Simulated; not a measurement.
# Zr3Si: which structure is lowest, part 2 of 3

Aim: relax 3 candidate structures of Zr3Si by the same steps and rank them by energy.

DFT PBE, scalar-relativistic, plane waves, PAW. Earlier steps stand in the parts before.

## 5. A first look at the start (candidate B)

Contents of input.yaml:

```yaml
crystal:
  lattice:
    - [4.3037674761, 0.0, 0.0]
    - [0.0, 4.3037674761, 0.0]
    - [0.0, 0.0, 4.3037674761]
  atoms:
    - { symbol: Zr, position: [0.0, 0.5, 0.5] }
    - { symbol: Zr, position: [0.5, 0.0, 0.5] }
    - { symbol: Zr, position: [0.5, 0.5, 0.0] }
    - { symbol: Si, position: [0.0, 0.0, 0.0] }
basis:
  ecutwfc: 420
kpoints:
  mp_grid: { grid: [4, 4, 4] }
hamiltonian:
  xc: pbe
scf:
  occupations: { method: gaussian, width: 0.1 }
  lower_state_search: "off"
output:
  forces: true
  stress: true
  eigenvalues: true
```

On the command line:

```bash
$ dft run input.yaml --threads 1 --pin off --max-ram 2560MiB --backend cpu --events-out ev --progress --plain --runs-dir out
```

Standard output, shortened:

```text
[...]
SCF converged after 6 iterations
Free energy (F): -13188.850022 eV
[...]
E sigma→0 (E₀):  -13188.842351 eV
Entropy (-TS):   -0.015342 eV (-3.836 meV/atom)
Fermi energy:    14.101602 eV
[...]
--- Forces (eV/Å), atoms counted from 1 ---
  atom   1  Zr     0.00000000    -0.00000000    -0.00000000
  atom   2  Zr     0.00000000    -0.00000000     0.00000000
  atom   3  Zr     0.00000000    -0.00000000     0.00000000
  atom   4  Si    -0.00000000     0.00000000    -0.00000000
[...]
--- Stress (GPa, compression-positive) ---
        0.581586       0.000000       0.000000
        0.000000       0.581586       0.000000
        0.000000       0.000000       0.581586
  P = ⅓ Tr σ = 0.5816 GPa (5.816 kbar)
--- Band table (eV; the first three rows and the last of 10) ---
[... band rows left out ...]
[...]
```

It took 2.5 s on 1 thread of Intel Xeon Platinum 8259CL at 2.50GHz (Skylake/Cascade Lake), shared host; peak memory 0.38 GiB.

From the probe: pressure 0.6 GPa, largest force 0.00 eV/Å, gap on this mesh none (metal). By this gap the next run takes a mesh of 12×12×12.

## 6. Relaxing cell and atoms (candidate B)

input.yaml, as its differences from that of step 5:

```diff
@@ -13,3 +13,3 @@
 kpoints:
-  mp_grid: { grid: [4, 4, 4] }
+  mp_grid: { grid: [12, 12, 12] }
 hamiltonian:
@@ -18,3 +18,2 @@
   occupations: { method: gaussian, width: 0.1 }
-  lower_state_search: "off"
 output:
@@ -23 +22,6 @@
   eigenvalues: true
+relax:
+  adjacent_minimum: "off"
+  f_tol: 0.01
+  max_steps: 80
+  cell: { stress_tol: 0.05 }
```

On the command line:

```bash
$ dft run input.yaml --threads 1 --pin off --max-ram 2560MiB --backend cpu --events-out ev --progress --plain --runs-dir out
```

Standard output:

```text
Warning: RAYON_NUM_THREADS=1 ignored (pool sized by the plan → 1); use --threads N
Engine: dft, x86_64-unknown-linux-gnu
Pseudopotentials: kind: paw
Pseudopotential: Zr, paw, valence charge 12, recommended cutoff 420 eV (normal), Zr.paw
Pseudopotential: Si, paw, valence charge 4, recommended cutoff 420 eV (normal), Si.paw
Functional definition: PBE
  parameter kappa = 0.804
  parameter beta = 0.06672455060314922
  exchange = pbe_x(kappa = kappa, mu = beta*pi^2/3)
  correlation = pbe_c(beta = beta)
Crystal: 4 atoms, lattice volume = 79.716 Å³
Basis set: ecut = 420 eV, 1551 PW (Γ), exchange–correlation on 60×60×60 points (8 copies of the dense FFT grid, shifted against one another)
Bands: 24, of which v1, the nominal top of the filled ones, is band 20 counted from 1 (19 counted from 0)
Symmetry: 48 space group operations
Space group: Pm-3m (ITA 221), of the structure as read, at distance tolerance 4.3e-5 Å
k-points: 84 of 1728
Non-local potential: Zr, projectors of the file, l = 0: 3, l = 1: 2, l = 2: 2, l = 3: 2
Non-local potential: Si, projectors of the file, l = 0: 2, l = 1: 2, l = 2: 2
PAW form: soft (Blöchl's): semilocal exchange-correlation on the pseudo side does not see the compensation charge
PAW one-centre angular grid: Zr, 590 points (default); XC on 64 Gauss nodes
PAW one-centre angular grid: Si, 110 points (default); XC on 64 Gauss nodes
Initial density: superposition of atomic densities (neutral atoms: chi_scale 0, normalization atom), corrected by the library's trained network
Initial wavefunctions: pseudopotential atomic-orbital guess
Functional: x = pbe(κ = 0.804, μ = 0.2195149727645171), c = pbe(β = 0.06672455060314922)
SCF iter   1: F=—  HF=-13188.802396 eV  |F-HF|=—  |Δ(HF+E_count)|=         —  Δρ=4.69e-3  dr2=1.88e-2  ethr=1.77e-3  ⟨swp⟩=4.4  Hψ=8372  notcnv=0
preconditioner: auto → Kerker (q_TF=auto, 2.432 Å⁻¹)  [metal: Δε(μ)=0.017 eV  Ē_g=3.923 eV  σ=0.100 eV  W_gap=0.10  n_scr=18 (ndim 8)  ℏωp=16.6 eV  f_vac=0.000  D(μ)=4.25/eV (n_scr^D=32)]
SCF iter   2: F=—  HF=-13188.798208 eV  |F-HF|=—  |Δ(HF+E_count)|=   4.19e-3  Δρ=2.69e-3  dr2=6.10e-3  ethr=4.70e-5  ⟨swp⟩=1.1  Hψ=2712  notcnv=0
SCF iter   3: F=—  HF=-13188.796966 eV  |F-HF|=—  |Δ(HF+E_count)|=   1.24e-3  Δρ=4.14e-4  dr2=1.44e-4  ethr=1.52e-5  ⟨swp⟩=2.0  Hψ=2542  notcnv=0
SCF iter   4: F=—  HF=-13188.796943 eV  |F-HF|=—  |Δ(HF+E_count)|=   2.24e-5  Δρ=8.84e-5  dr2=4.99e-6  ethr=3.60e-7  ⟨swp⟩=2.2  Hψ=3259  notcnv=0
SCF iter   5: F=—  HF=-13188.796925 eV  |F-HF|=—  |Δ(HF+E_count)|=   1.84e-5  Δρ=1.70e-5  dr2=1.61e-7  ethr=1.25e-8  ⟨swp⟩=2.3  Hψ=2908  notcnv=0
SCF iter   6: F=-13188.796925 eV  HF=-13188.796925 eV  |F-HF|=2.12e-9  |Δ(HF+E_count)|=   3.50e-8  Δρ=3.09e-6  dr2=4.04e-9  ethr=2.50e-10  ⟨swp⟩=4.6  Hψ=6950  notcnv=0
SCF 1 converged in 6 iterations: F = -13188.796925 eV  dr2 = 4.04e-9
relax step   1: F+E_penalty+E_count = -13188.79692475 eV  Δ(F+E_penalty+E_count) = +0.000e0 eV  max|allowed force component| = 4.310e-29 eV/Å  Δτ_max = 0.0000 Å  P = +0.362 GPa  Ω = 79.716 Å³  (6 SCF iters, dr2 threshold 1.00e-7 eV, accepted)
Crystal: 4 atoms, lattice volume = 80.386 Å³
Basis set: ecut = 420 eV, 1575 PW (Γ), exchange–correlation on 60×60×60 points (8 copies of the dense FFT grid, shifted against one another)
Initial density: handed on by an earlier stage of this run
Initial wavefunctions: those handed on with the density
iter 1 solved again at ethr=1.97e-7 eV; its pass at ethr=3.10e-3 eV (dr2=7.87e-5 eV) is discarded
SCF iter   1: F=—  HF=-13188.796445 eV  |F-HF|=—  |Δ(HF+E_count)|=         —  Δρ=2.23e-4  dr2=8.43e-5  ethr=1.97e-7  ⟨swp⟩=2.0  Hψ=11049  notcnv=0
preconditioner: auto → Kerker (q_TF=auto, 2.429 Å⁻¹)  [metal: Δε(μ)=0.008 eV  Ē_g=3.883 eV  σ=0.100 eV  W_gap=0.05  n_scr=18 (ndim 8)  ℏωp=16.6 eV  f_vac=0.000  D(μ)=4.38/eV (n_scr^D=32)]
SCF iter   2: F=—  HF=-13188.796418 eV  |F-HF|=—  |Δ(HF+E_count)|=   2.67e-5  Δρ=1.30e-4  dr2=3.09e-5  ethr=1.97e-7  ⟨swp⟩=1.0  Hψ=2016  notcnv=0
SCF iter   3: F=-13188.796409 eV  HF=-13188.796409 eV  |F-HF|=4.73e-8  |Δ(HF+E_count)|=   8.83e-6  Δρ=1.51e-5  dr2=1.71e-7  ethr=8.18e-10  ⟨swp⟩=4.0  Hψ=9995  notcnv=0
SCF 2 converged in 3 iterations: F = -13188.796409 eV  dr2 = 1.71e-7
relax step   2: F+E_penalty+E_count = -13188.79640924 eV  Δ(F+E_penalty+E_count) = +5.155e-4 eV  max|allowed force component| = 2.482e-30 eV/Å  Δτ_max = 0.0000 Å  P = -0.558 GPa  Ω = 80.386 Å³  energy of the carried Pulay correction = -9.232e-5 eV  (3 SCF iters, dr2 threshold 3.27e-7 eV, rejected (line search))
Crystal: 4 atoms, lattice volume = 79.978 Å³
iter 1 solved again at ethr=6.81e-8 eV; its pass at ethr=3.10e-3 eV (dr2=2.72e-5 eV) is discarded
SCF iter   1: F=—  HF=-13188.797206 eV  |F-HF|=—  |Δ(HF+E_count)|=         —  Δρ=1.37e-4  dr2=2.94e-5  ethr=6.81e-8  ⟨swp⟩=2.0  Hψ=10930  notcnv=0
preconditioner: auto → Kerker (q_TF=auto, 2.431 Å⁻¹)  [metal: Δε(μ)=0.037 eV  Ē_g=3.897 eV  σ=0.100 eV  W_gap=0.20  n_scr=18 (ndim 8)  ℏωp=16.6 eV  f_vac=0.000  D(μ)=4.37/eV (n_scr^D=32)]
SCF iter   2: F=—  HF=-13188.797183 eV  |F-HF|=—  |Δ(HF+E_count)|=   2.30e-5  Δρ=7.87e-5  dr2=1.07e-5  ethr=6.81e-8  ⟨swp⟩=1.0  Hψ=2016  notcnv=0
SCF iter   3: F=—  HF=-13188.797181 eV  |F-HF|=—  |Δ(HF+E_count)|=   1.33e-6  Δρ=8.53e-6  dr2=4.72e-8  ethr=2.68e-8  ⟨swp⟩=2.0  Hψ=2695  notcnv=0
SCF iter   4: F=—  HF=-13188.797181 eV  |F-HF|=—  |Δ(HF+E_count)|=   1.11e-7  Δρ=1.44e-6  dr2=2.18e-9  ethr=1.18e-10  ⟨swp⟩=2.1  Hψ=3638  notcnv=0
SCF iter   5: F=—  HF=-13188.797181 eV  |F-HF|=—  |Δ(HF+E_count)|=  3.73e-10  Δρ=2.85e-7  dr2=8.06e-11  ethr=5.46e-12  ⟨swp⟩=2.4  Hψ=2758  notcnv=0
SCF iter   6: F=-13188.797181 eV  HF=-13188.797181 eV  |F-HF|=0.00e0  |Δ(HF+E_count)|=  1.46e-11  Δρ=6.54e-8  dr2=3.22e-12  ethr=1.00e-12  ⟨swp⟩=4.0  Hψ=6432  notcnv=0
SCF 3 converged in 6 iterations: F = -13188.797181 eV  dr2 = 3.22e-12
relax step   3: F+E_penalty+E_count = -13188.79718137 eV  Δ(F+E_penalty+E_count) = -2.566e-4 eV  max|allowed force component| = 4.687e-29 eV/Å  Δτ_max = 0.0000 Å  P = -0.002 GPa  Ω = 79.978 Å³  energy of the carried Pulay correction = -3.620e-5 eV  (6 SCF iters, accepted)
Initial wavefunctions: pseudopotential atomic-orbital guess (no wavefunctions were taken with the density)
iter 1 solved again at ethr=3.04e-8 eV; its pass at ethr=3.10e-3 eV (dr2=1.21e-5 eV) is discarded
SCF iter   1: F=—  HF=-13188.797235 eV  |F-HF|=—  |Δ(HF+E_count)|=         —  Δρ=3.66e-6  dr2=1.57e-9  ethr=3.04e-8  ⟨swp⟩=3.1  Hψ=14429  notcnv=0
preconditioner: auto → Kerker (q_TF=auto, 2.431 Å⁻¹)  [metal: Δε(μ)=0.002 eV  Ē_g=3.897 eV  σ=0.100 eV  W_gap=0.01  n_scr=18 (ndim 8)  ℏωp=16.6 eV  f_vac=0.000  D(μ)=4.37/eV (n_scr^D=32)]
SCF iter   2: F=—  HF=-13188.797219 eV  |F-HF|=—  |Δ(HF+E_count)|=   1.56e-5  Δρ=1.93e-6  dr2=3.52e-10  ethr=3.93e-12  ⟨swp⟩=3.0  Hψ=4205  notcnv=0
SCF iter   3: F=-13188.797219 eV  HF=-13188.797219 eV  |F-HF|=9.09e-11  |Δ(HF+E_count)|=  9.57e-10  Δρ=5.78e-7  dr2=3.44e-11  ethr=1.00e-12  ⟨swp⟩=3.4  Hψ=8769  notcnv=0
SCF 4 converged in 3 iterations: F = -13188.797219 eV  dr2 = 3.44e-11
relax step   4: F+E_penalty+E_count = -13188.79721895 eV  Δ(F+E_penalty+E_count) = -3.759e-5 eV  max|allowed force component| = 1.887e-29 eV/Å  Δτ_max = 0.0000 Å  P = -0.002 GPa  Ω = 79.978 Å³  stress off target by 2.29e-3 GPa  SCF on the basis re-selected at this cell (its energy is not comparable with the rows above)  (3 SCF iters)
basis re-selected at this cell: Δ(F+E_penalty+E_count) = -3.759e-5 eV, ΔP = +0.000 GPa vs the last step (what re-selecting the basis moved, of the pressure what is left beyond the Pulay correction that the steps carried, after the strain that the cell walked since its last selection, with what the two solves' SCF thresholds leave and, on support functions, any second-order correction that the steps lacked; it is no measure of the basis error at this ecutwfc). This SCF's stress stands 2.29e-3 GPa from its target on what of the cell is left free (relax.cell.stress_tol is 5.00e-2 GPa) and its largest allowed force component is 1.89e-29 eV/Å (relax.f_tol is 1.00e-2 eV/Å): within both
SCF converged after 3 iterations
Free energy (F): -13188.797219 eV
Harris-Foulkes:  -13188.797219 eV  (|F-HF|=9.09e-11)
Internal energy: -13188.775347 eV  (E = F + TS)
E sigma→0 (E₀):  -13188.786283 eV
Entropy (-TS):   -0.021872 eV (-5.468 meV/atom)
Fermi energy:    14.202216 eV
--- Per-component energies (eV) ---
  E_band       = -247.620589
  E_kinetic    = 1043.975221
  E_local      = -1981.508843  (includes V_loc(G=0)·N_el)
  E_nonlocal   = 266.981298
  E_hartree    = 644.912944
  E_xc         = -542.085964
  E_vxc        = -622.315562  (∫ρ·V_xc dr)
  E_paw        = -9375.514907  (= ΣΔE_a)
  E_vpaw       = -244.578617  (= ΣTr[D̂ρ^β])
  E_aug_tail   = 0.000080  (compensation charges beyond the density's cutoff)
  E_ewald      = -3245.535177
  E_smearing   = -0.021872  (= −TS)
  E_closure    = -0.000000  (closes the sum)
  Σ components = -13188.797219   (vs F -13188.797219, Δ=0.00e0)
--- Forces (eV/Å), atoms counted from 1 ---
  atom   1  Zr    -0.00000000     0.00000000    -0.00000000
  atom   2  Zr     0.00000000     0.00000000     0.00000000
  atom   3  Zr     0.00000000    -0.00000000    -0.00000000
  atom   4  Si     0.00000000    -0.00000000     0.00000000
  max |Σ_I F_I| component: 2.55e-29 eV/Å
--- Stress (GPa, compression-positive) ---
       -0.002289       0.000000       0.000000
        0.000000      -0.002289       0.000000
        0.000000       0.000000      -0.002289
  P = ⅓ Tr σ = -0.0023 GPa (-0.023 kbar)
--- Band table (eV; the first three rows and the last of 84) ---
  k-point 0: bands = ["-34.5134", "-34.2583", "-34.2583", "-12.9722", "-12.9722", "-12.9722", "-12.3911", "-12.3911", "-12.3911", "-11.9500", "-11.9500", "-11.9500", "5.1656", "10.1203", "11.7341", "11.7341", "12.2163", "12.2163", "12.2163", "13.6773", "13.6773", "13.6773", "16.3946", "16.3946"]
  k-point 1: bands = ["-34.5096", "-34.2621", "-34.2582", "-12.9625", "-12.9625", "-12.9585", "-12.3947", "-12.3947", "-12.3931", "-11.9697", "-11.9573", "-11.9573", "5.2243", "10.1846", "11.5946", "11.8150", "12.1891", "12.1891", "12.2495", "13.6829", "13.6924", "13.6924", "16.3044", "16.5347"]
  k-point 2: bands = ["-34.4984", "-34.2734", "-34.2580", "-12.9348", "-12.9348", "-12.9182", "-12.4059", "-12.4059", "-12.3984", "-12.0265", "-11.9775", "-11.9775", "5.3943", "10.3473", "11.2278", "12.0514", "12.1069", "12.1069", "12.3460", "13.7736", "13.7736", "13.7753", "16.0587", "16.8935"]
  k-point 83: bands = ["-34.3413", "-34.3413", "-34.3413", "-13.2407", "-12.9539", "-12.9539", "-12.9539", "-12.0559", "-12.0559", "-12.0559", "-11.9173", "-11.9173", "6.2094", "11.6164", "11.6164", "11.6164", "12.2469", "12.2469", "12.2469", "14.8463", "14.8463", "14.8463", "16.0900", "16.1764"]
--- Relaxed structure (3 steps of the walk, 2 accepted, 1 SCFs on fresh bases) ---
  F+E_penalty+E_count = -13188.79721895 eV   max|allowed force component| = 1.887e-29 eV/Å   (the final SCF, on the basis selected at the relaxed cell)
  cell:  # Å, volume = 79.9781 Å³
    - [4.308475584747679, 6.419766481290786e-35, 0.0]
    - [6.419766481290786e-35, 4.308475584747679, 0.0]
    - [-6.419766481290786e-35, 0.0, 4.308475584747679]
  atoms:
    - { symbol: Zr, position: [5.023862187324796e-47, 0.49999999999999994, 0.49999999999999994] }
    - { symbol: Zr, position: [0.49999999999999994, -1.0089686780598039e-48, 0.49999999999999994] }
    - { symbol: Zr, position: [0.49999999999999994, 0.49999999999999994, 6.359337669456412e-49] }
    - { symbol: Si, position: [-9.89936897212048e-47, 7.472221761611284e-48, 8.267138970293337e-48] }
```

It took 49 s on 1 thread of Intel Xeon Platinum 8259CL at 2.50GHz (Skylake/Cascade Lake), shared host; peak memory 0.5 GiB.

Relaxation path:

| step | energy from step 1 (eV/cell) | largest force component (eV/Å) | pressure (GPa) | volume (Å³) |
| --- | --- | --- | --- | --- |
| 1 | 0.0000 | 0.0000 | 0.36 | 79.72 |
| 2 | 0.0005 | 0.0000 | -0.56 | 80.39 |
| 3 | -0.0003 | 0.0000 | 0.00 | 79.98 |
| 4 | -0.0003 | 0.0000 | 0.00 | 79.98 |

Step 1 is the start. Step 4 repeats the geometry before it on a plane-wave basis chosen anew for that cell, so its energy need not be comparable with the rows above. Step 2 was tried and not accepted.

|  | before | after | change |
| --- | --- | --- | --- |
| a (Å) | 4.304 | 4.308 | +0.1 % |
| b (Å) | 4.304 | 4.308 | +0.1 % |
| c (Å) | 4.304 | 4.308 | +0.1 % |
| volume (Å³/atom) | 19.93 | 19.99 | +0.3 % |
| shortest distance (Å) | 3.043 | 3.047 | +0.1 % |
| space group (0.01 Å) | Pm-3m | Pm-3m | same |

Forces and stress were held to the start's 48 operations: a distortion of lower symmetry was not tested.

## 7. Candidate C: Cu3Pd type (P4/mmm, No. 123)

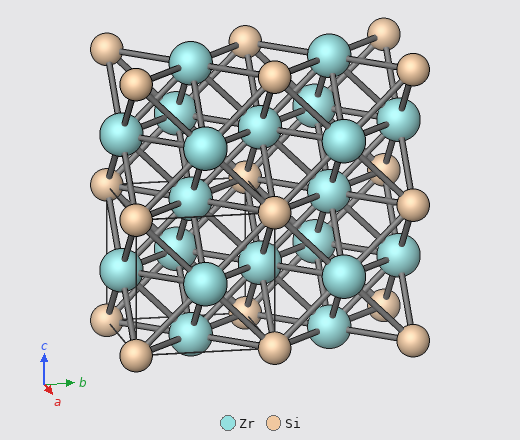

The start of candidate C, seen slightly off an axis (zirconium light teal, silicon light orange); 1×2×2 cells, with atoms on the faces drawn twice.

```cif
data_structure
_symmetry_space_group_name_H-M 'P 1'
_symmetry_Int_Tables_number 1
_cell_length_a 4.3027
_cell_length_b 4.3027
_cell_length_c 4.2585
_cell_angle_alpha 90.000
_cell_angle_beta 90.000
_cell_angle_gamma 90.000
_cell_volume 78.84
loop_
_atom_site_label
_atom_site_type_symbol
_atom_site_fract_x
_atom_site_fract_y
_atom_site_fract_z
_atom_site_occupancy
Zr1 Zr 0.00000 0.50000 0.50000 1
Zr2 Zr 0.50000 0.00000 0.50000 1
Zr3 Zr 0.50000 0.50000 0.00000 1
Si1 Si 0.00000 0.00000 0.00000 1
```

## 8. Probe: one point at the start (candidate C)

Contents of input.yaml:

```yaml
crystal:
  lattice:
    - [4.3027484292, 0.0, 0.0]
    - [0.0, 4.3027484292, 0.0]
    - [0.0, 0.0, 4.2585221808]
  atoms:
    - { symbol: Zr, position: [0.0, 0.5, 0.5] }
    - { symbol: Zr, position: [0.5, 0.0, 0.5] }
    - { symbol: Zr, position: [0.5, 0.5, 0.0] }
    - { symbol: Si, position: [0.0, 0.0, 0.0] }
basis:
  ecutwfc: 420
kpoints:
  mp_grid: { grid: [4, 4, 4] }
hamiltonian:
  xc: pbe
scf:
  occupations: { method: gaussian, width: 0.1 }
  lower_state_search: "off"
output:
  forces: true
  stress: true
  eigenvalues: true
```

On the command line:

```bash
$ dft run input.yaml --threads 1 --pin off --max-ram 2560MiB --backend cpu --events-out ev --progress --plain --runs-dir out
```

Standard output, shortened:

```text
Warning: RAYON_NUM_THREADS=1 ignored (pool sized by the plan → 1); use --threads N
[...]
Pseudopotentials: kind: paw
Pseudopotential: Zr, paw, valence charge 12, recommended cutoff 420 eV (normal), Zr.paw
Pseudopotential: Si, paw, valence charge 4, recommended cutoff 420 eV (normal), Si.paw
Functional definition: PBE
[...]
Crystal: 4 atoms, lattice volume = 78.841 Å³
[...]
  atom   1  Zr    -0.00000000    -0.00000000    -0.00000000
  atom   2  Zr     0.00000000    -0.00000000    -0.00000000
  atom   3  Zr     0.00000000    -0.00000000    -0.00000000
  atom   4  Si     0.00000000    -0.00000000     0.00000000
[...]
--- Stress (GPa, compression-positive) ---
        1.713047      -0.000000      -0.000000
       -0.000000       1.713047       0.000000
       -0.000000       0.000000       2.182452
  P = ⅓ Tr σ = 1.8695 GPa (18.695 kbar)
--- Band table (eV; the first three rows and the last of 18) ---
[... band rows left out ...]
[...]
```

Run time: 2.6 s. Hardware: 1 thread of Intel Xeon Platinum 8259CL at 2.50GHz (Skylake/Cascade Lake), shared host; peak memory 0.4 GiB.

From the probe: pressure 1.9 GPa, largest force 0.00 eV/Å, gap on this mesh none (metal). By this gap the next run takes a mesh of 12×12×12.

[end of part 2 of 3]
